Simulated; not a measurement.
**BNH (quartet): one geometry, many settings at distance N2–H3 = 1.139 Å**

What do other methods and options give for BNH (quartet) at this geometry, and how long do they take?

Program: an electronic-structure code, Gaussian basis. Level of theory: the settings change from run to run. These are calculated values, not measurements.

20 further runs of the same task are left out: 1 for a mislabelled method, 1 for a known fault of the program, 12 that didn't finish, 6 set aside as unsound or not needed.

### Step 1. The system

The geometry derives from a PBE0/def2-TZVP stationary point (not a proven minimum). One bond is set to the value named and the two fragments are kept rigid.

3 atoms, charge 0, spin multiplicity 4.

Atoms are counted from 1 here; the program's logs count them from 0.

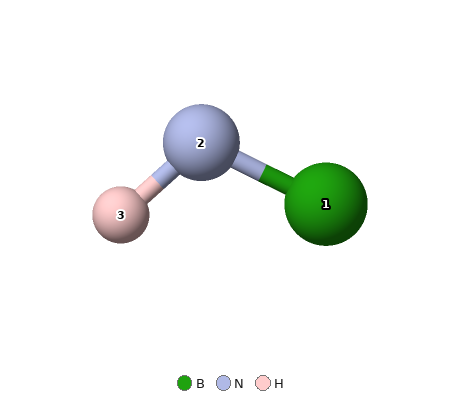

The structure; boron green, nitrogen light blue, hydrogen pink; atoms are numbered from 1 in the order of the file.

### Step 2. MP2 on ROHF/6-31G

File in.yaml:

```yaml
crystal:
  periodic: [false, false, false]
  atoms:
    - {symbol: B, position_ang: [0.000000, 0.076046, 0.865869]}
    - {symbol: N, position_ang: [0.000000, -0.121323, -0.585833]}
    - {symbol: H, position_ang: [0.000000, 0.870280, -1.146230]}
basis:
  gaussian: {orbitals: 6-31G}
magnetization: {spin_polarized: false, initial_magnetization: 3}
correlation: {method: mp2, electrons: all}
```

Command:

```
dft run in.yaml --threads 1 --pin off --events-out ev --progress --plain --max-ram 2393MiB
```

Log:

```text
Functional definition: HF
  name "HF"
  cite "Fock, Z. Phys. 61, 126 (1930) doi:10.1007/BF01340294"
  parent pbe
  exchange = exact_x
  correlation = 0
290 factors; integrals over basis functions are off by at most 2.3e-4 eV
mean field evaluation 1: about -2161.2319 eV, gradient 1.0e1 eV
mean field evaluation 2: about -2161.2344 eV, gradient 1.0e1 eV
mean field evaluation 4: about -2162.8535 eV, gradient 1.5e0 eV
mean field evaluation 8: about -2162.9034 eV, gradient 9.9e-2 eV
mean field evaluation 16: about -2162.6293 eV, gradient 1.7e-2 eV
mean field evaluation 32: about -2162.7992 eV, gradient 6.9e-1 eV
mean field evaluation 64: about -2162.8950 eV, gradient 1.7e-1 eV
mean field evaluation 96: about -2162.6302 eV, gradient 1.0e-2 eV
mean field -2162.90355026 eV, -79.4852394035 hartree, gradient 4.4e-6 eV, S^2 3.750000; 12 other end points of the search recorded, 0 dependent functions left out
mean field evaluation 128: about -2162.9478 eV, gradient 9.9e-3 eV
mean field evaluation 160: about -2162.7432 eV, gradient 3.0e0 eV
mean field evaluation 192: about -2162.8236 eV, gradient 2.4e0 eV
reference -2162.90355026 eV, -79.4852394035 hartree; 8, 5 occupied and 12, 15 virtual orbitals, 290 factors
second order -2.93324842 eV of doubles, -0.02782437 eV of singles
Total energy: -2165.86462306 eV, -79.5940568216 hartree
```

Wall time 0.42 s (1 thread of Arm Neoverse V1, shared host).

### Step 3. NEVPT2(7,7)/6-31G

in.yaml: that of step 2 with these lines changed.

```diff
@@ -7,4 +7,5 @@
 basis:
-  gaussian: {orbitals: 6-31G}
+  gaussian: {orbitals: 6-31G, fitting: {mean_field: def2-universal-jkfit}}
 magnetization: {spin_polarized: false, initial_magnetization: 3}
-correlation: {method: mp2, electrons: all}
+hamiltonian: {pseudopotentials: {relativity: scalar}}
+correlation: {method: sc_nevpt2, electrons: outside_noble_gas, active_space: {window: {electrons: 7, orbitals: 7}, states: [{multiplicity: 4, weights: [0.5, 1]}, {multiplicity: 6, weights: [1]}], root: 0}}
```

Same command.

Log:

```text
Functional definition: HF
  name "HF"
  cite "Fock, Z. Phys. 61, 126 (1930) doi:10.1007/BF01340294"
  parent pbe
  exchange = exact_x
  correlation = 0
170 factors; integrals over basis functions are off by at most 4.9e-2 eV
mean field evaluation 1: about -2162.1589 eV, gradient 1.0e1 eV
mean field evaluation 2: about -2163.4456 eV, gradient 4.8e0 eV
mean field evaluation 4: about -2163.8204 eV, gradient 8.6e-1 eV
mean field evaluation 8: about -2163.8271 eV, gradient 1.4e-6 eV
mean field evaluation 16: about -2163.0979 eV, gradient 1.6e-6 eV
mean field evaluation 32: about -2163.6842 eV, gradient 1.7e0 eV
mean field evaluation 64: about -2163.0979 eV, gradient 1.3e-3 eV
mean field -2163.82709538 eV, -79.5191790605 hartree, gradient 1.4e-6 eV, S^2 3.750000; 12 other end points of the search recorded, 0 dependent functions left out
reference -2163.82709538 eV, -79.5191790605 hartree; 8, 5 occupied and 12, 15 virtual orbitals, 170 factors
state -2164.47233656 eV, -79.5428912365 hartree
state -2164.44716239 eV, -79.5419661030 hartree
state -2164.47233656 eV, -79.5428912365 hartree; corrected -2166.80025869 eV, -79.6284407969 hartree
state -2164.44716239 eV, -79.5419661030 hartree; corrected -2166.66731858 eV, -79.6235553378 hartree
state -2160.20202289 eV, -79.3859601037 hartree
state -2160.20202289 eV, -79.3859601037 hartree; corrected -2161.84438877 eV, -79.4463159365 hartree
Total energy: -2166.80025869 eV, -79.6284407969 hartree
Relativity: scalar
```

Run time: 0.96 s. Hardware: 1 thread of Arm Neoverse V1, shared host.

From the report: 220 determinants; active occupations (of the averaged states) 1.96, 1.43, 1.14, 1.00, 0.76, 0.67, 0.04.

### Step 4. NEVPT2(3,8)/6-31G

File in.yaml:

```yaml
crystal:
  periodic: [false, false, false]
  atoms:
    - {symbol: B, position_ang: [0.000000, 0.076046, 0.865869]}
    - {symbol: N, position_ang: [0.000000, -0.121323, -0.585833]}
    - {symbol: H, position_ang: [0.000000, 0.870280, -1.146230]}
basis:
  gaussian: {orbitals: 6-31G}
magnetization: {spin_polarized: false, initial_magnetization: 3}
correlation: {method: sc_nevpt2, electrons: outside_noble_gas, active_space: {window: {electrons: 3, orbitals: 8}, states: [{multiplicity: 4, weights: [1, 0.5, 1, 1]}]}}
```

The command is unchanged.

Log:

```text
Functional definition: HF
  name "HF"
  cite "Fock, Z. Phys. 61, 126 (1930) doi:10.1007/BF01340294"
  parent pbe
  exchange = exact_x
  correlation = 0
466 factors; integrals over basis functions are off by at most 1.2e-7 eV
mean field evaluation 1: about -2161.2319 eV, gradient 1.0e1 eV
mean field evaluation 2: about -2161.2345 eV, gradient 1.0e1 eV
mean field evaluation 4: about -2162.8536 eV, gradient 1.5e0 eV
mean field evaluation 8: about -2162.9035 eV, gradient 9.9e-2 eV
mean field evaluation 16: about -2162.6293 eV, gradient 1.7e-2 eV
mean field evaluation 32: about -2162.7993 eV, gradient 6.7e-1 eV
mean field evaluation 64: about -2162.8951 eV, gradient 1.7e-1 eV
mean field evaluation 96: about -2162.6302 eV, gradient 1.0e-2 eV
mean field -2162.90362310 eV, -79.4852420801 hartree, gradient 4.4e-6 eV, S^2 3.750000; 12 other end points of the search recorded, 0 dependent functions left out
reference -2162.90362310 eV, -79.4852420801 hartree; 8, 5 occupied and 12, 15 virtual orbitals, 466 factors
state -2162.82343243 eV, -79.4822951275 hartree
state -2162.52473405 eV, -79.4713181642 hartree
state -2157.69556116 eV, -79.2938493339 hartree
state -2156.81788867 eV, -79.2615954650 hartree
state -2162.82343243 eV, -79.4822951275 hartree; corrected -2165.89697352 eV, -79.5952456790 hartree
state -2162.52473405 eV, -79.4713181642 hartree; corrected -2165.51574721 eV, -79.5812358705 hartree
state -2157.69556116 eV, -79.2938493339 hartree; corrected -2161.43250128 eV, -79.4311793505 hartree
state -2156.81788867 eV, -79.2615954650 hartree; corrected -2159.95175012 eV, -79.3767627489 hartree
Total energy: -2162.86831386 eV, -79.4839444896 hartree
```

Run time: 1.6 s. Hardware: 1 thread of Arm Neoverse V1, shared host.

From the report: 31 determinants; active occupations (of the averaged states) 0.99, 0.71, 0.57, 0.44, 0.28, 0.00, 0.00, 0.00.

### Step 5. CASCI(7,7)/6-31G

File in.yaml:

```yaml
crystal:
  periodic: [false, false, false]
  atoms:
    - {symbol: B, position_ang: [0.000000, 0.076046, 0.865869]}
    - {symbol: N, position_ang: [0.000000, -0.121323, -0.585833]}
    - {symbol: H, position_ang: [0.000000, 0.870280, -1.146230]}
basis:
  gaussian: {orbitals: 6-31G, fitting: {mean_field: def2-universal-jkfit}}
magnetization: {spin_polarized: false, initial_magnetization: 3}
correlation: {active_space: {window: {electrons: 7, orbitals: 7}, fixed_orbitals: true, states: [{multiplicity: 4, weights: [1, 0.5, 1, 1]}], root: 1}}
```

Same command.

Log:

```text
Functional definition: HF
  name "HF"
  cite "Fock, Z. Phys. 61, 126 (1930) doi:10.1007/BF01340294"
  parent pbe
  exchange = exact_x
  correlation = 0
170 factors; integrals over basis functions are off by at most 4.9e-2 eV
mean field evaluation 1: about -2161.2335 eV, gradient 1.0e1 eV
mean field evaluation 2: about -2162.5224 eV, gradient 4.8e0 eV
mean field evaluation 4: about -2162.8962 eV, gradient 8.5e-1 eV
mean field evaluation 8: about -2162.9029 eV, gradient 1.4e-6 eV
mean field evaluation 16: about -2162.1786 eV, gradient 1.6e-6 eV
mean field evaluation 32: about -2162.7605 eV, gradient 1.7e0 eV
mean field evaluation 64: about -2162.1786 eV, gradient 1.3e-3 eV
mean field -2162.90289403 eV, -79.4852152872 hartree, gradient 1.4e-6 eV, S^2 3.750000; 12 other end points of the search recorded, 0 dependent functions left out
reference -2162.90289403 eV, -79.4852152872 hartree; 8, 5 occupied and 12, 15 virtual orbitals, 170 factors
state -2163.19019312 eV, -79.4957733342 hartree
state -2162.64649477 eV, -79.4757927884 hartree
state -2162.09968405 eV, -79.4556978652 hartree
state -2160.69890835 eV, -79.4042203075 hartree
Total energy: -2162.64649477 eV, -79.4757927884 hartree
```

It took 0.21 s on 1 thread of Arm Neoverse V1, shared host.

From the report: 220 determinants; active occupations (of the averaged states) 1.99, 1.50, 1.48, 1.00, 0.52, 0.50, 0.01.

### Step 6. CASSCF(9,8)/6-31G

File in.yaml:

```yaml
crystal:
  periodic: [false, false, false]
  atoms:
    - {symbol: B, position_ang: [0.000000, 0.076046, 0.865869]}
    - {symbol: N, position_ang: [0.000000, -0.121323, -0.585833]}
    - {symbol: H, position_ang: [0.000000, 0.870280, -1.146230]}
basis:
  gaussian: {orbitals: 6-31G}
magnetization: {spin_polarized: false, initial_magnetization: 3}
correlation: {active_space: {window: {electrons: 9, orbitals: 8}, states: [{multiplicity: 4, weights: [0.5, 1, 1, 0.5]}, {multiplicity: 6, weights: [1]}]}}
```

The command is unchanged.

Log:

```text
Functional definition: HF
  name "HF"
  cite "Fock, Z. Phys. 61, 126 (1930) doi:10.1007/BF01340294"
  parent pbe
  exchange = exact_x
  correlation = 0
466 factors; integrals over basis functions are off by at most 1.2e-7 eV
mean field evaluation 1: about -2161.2319 eV, gradient 1.0e1 eV
mean field evaluation 2: about -2161.2345 eV, gradient 1.0e1 eV
mean field evaluation 4: about -2162.8536 eV, gradient 1.5e0 eV
mean field evaluation 8: about -2162.9035 eV, gradient 9.9e-2 eV
mean field evaluation 16: about -2162.6293 eV, gradient 1.7e-2 eV
mean field evaluation 32: about -2162.7993 eV, gradient 6.7e-1 eV
mean field evaluation 64: about -2162.8951 eV, gradient 1.7e-1 eV
mean field evaluation 96: about -2162.6302 eV, gradient 1.0e-2 eV
mean field -2162.90362310 eV, -79.4852420801 hartree, gradient 4.4e-6 eV, S^2 3.750000; 12 other end points of the search recorded, 0 dependent functions left out
reference -2162.90362310 eV, -79.4852420801 hartree; 8, 5 occupied and 12, 15 virtual orbitals, 466 factors
state -2163.84889010 eV, -79.5199800018 hartree
state -2163.74154919 eV, -79.5160352961 hartree
state -2163.01288239 eV, -79.4892572852 hartree
state -2161.84972951 eV, -79.4465122052 hartree
state -2159.12051182 eV, -79.3462153051 hartree
Total energy: -2162.18106330 eV, -79.4586884975 hartree
```

Wall time 7.5 s (1 thread of Arm Neoverse V1, shared host).

From the report: 1,568 determinants; active occupations (of the averaged states) 1.99, 1.96, 1.37, 1.36, 1.00, 0.64, 0.64, 0.04.

### Step 7. CISD/x2c-TZVPPall

File in.yaml:

```yaml
crystal:
  periodic: [false, false, false]
  atoms:
    - {symbol: B, position_ang: [0.000000, 0.076046, 0.865869]}
    - {symbol: N, position_ang: [0.000000, -0.121323, -0.585833]}
    - {symbol: H, position_ang: [0.000000, 0.870280, -1.146230]}
basis:
  gaussian: {orbitals: x2c-TZVPPall}
magnetization: {spin_polarized: false, initial_magnetization: 3}
correlation: {active_space: {ras: {orbitals: [3, 3, 68], electrons: 9, max_holes: 2, max_particles: 2}, fixed_orbitals: true}}
```

Same command.

Log:

```text
Functional definition: HF
  name "HF"
  cite "Fock, Z. Phys. 61, 126 (1930) doi:10.1007/BF01340294"
  parent pbe
  exchange = exact_x
  correlation = 0
470 factors; integrals over basis functions are off by at most 1.4e-3 eV
mean field evaluation 1: about -2163.6397 eV, gradient 1.2e1 eV
mean field evaluation 2: about -2163.6424 eV, gradient 1.2e1 eV
mean field evaluation 4: about -2165.4765 eV, gradient 2.5e0 eV
mean field evaluation 8: about -2165.5673 eV, gradient 1.7e-1 eV
mean field evaluation 16: about -2163.4003 eV, gradient 6.6e0 eV
mean field evaluation 32: about -2165.3053 eV, gradient 3.0e-6 eV
mean field evaluation 64: about -2165.5666 eV, gradient 2.5e-1 eV
mean field evaluation 96: about -2163.4003 eV, gradient 6.6e0 eV
mean field evaluation 128: about -2164.6705 eV, gradient 7.1e-4 eV
mean field -2165.56749752 eV, -79.5831376593 hartree, gradient 3.3e-6 eV, S^2 3.750000; 13 other end points of the search recorded, 0 dependent functions left out
reference -2165.56749752 eV, -79.5831376593 hartree; 8, 5 occupied and 68, 71 virtual orbitals, 470 factors
state -2171.77553561 eV, -79.8112788512 hartree
Total energy: -2171.77553561 eV, -79.8112788512 hartree
Relativity: scalar
```

It took 21 s on 1 thread of Arm Neoverse V1, shared host; peak memory 0.3 GiB.

From the report: 287,290 determinants.

### Step 8. The runs in one table

```
                                                        level         correlated  functions  energy (eV)    time
                                            MP2 on ROHF/6-31G                all         20   -2165.8646  0.42 s
NEVPT2(7,7)/6-31G (lowest root of an average, relativity set)  outside noble gas         20   -2166.8003  0.96 s
                   NEVPT2(3,8)/6-31G (mean of several states)  outside noble gas         20   -2162.8683   1.6 s
              CASCI(7,7)/6-31G (excited root 1 of an average)                            20   -2162.6465  0.21 s
                   CASSCF(9,8)/6-31G (mean of several states)                            20   -2162.1811   7.5 s
                                            CISD/x2c-TZVPPall  outside noble gas         76   -2171.7755    21 s
```

### Step 9. Results

| quantity | value |
| --- | --- |
| runs | 6 |
| quickest | CASCI(7,7)/6-31G (excited root 1 of an average), 0.21 s |
| slowest | CISD/x2c-TZVPPall, 21 s |

**Reading.** Total energies in different bases, with other cores or another treatment of relativity can't be set against each other. CISD/x2c-TZVPPall took 98 times as long as CASCI(7,7)/6-31G (excited root 1 of an average); the jobs differ in more than the method.
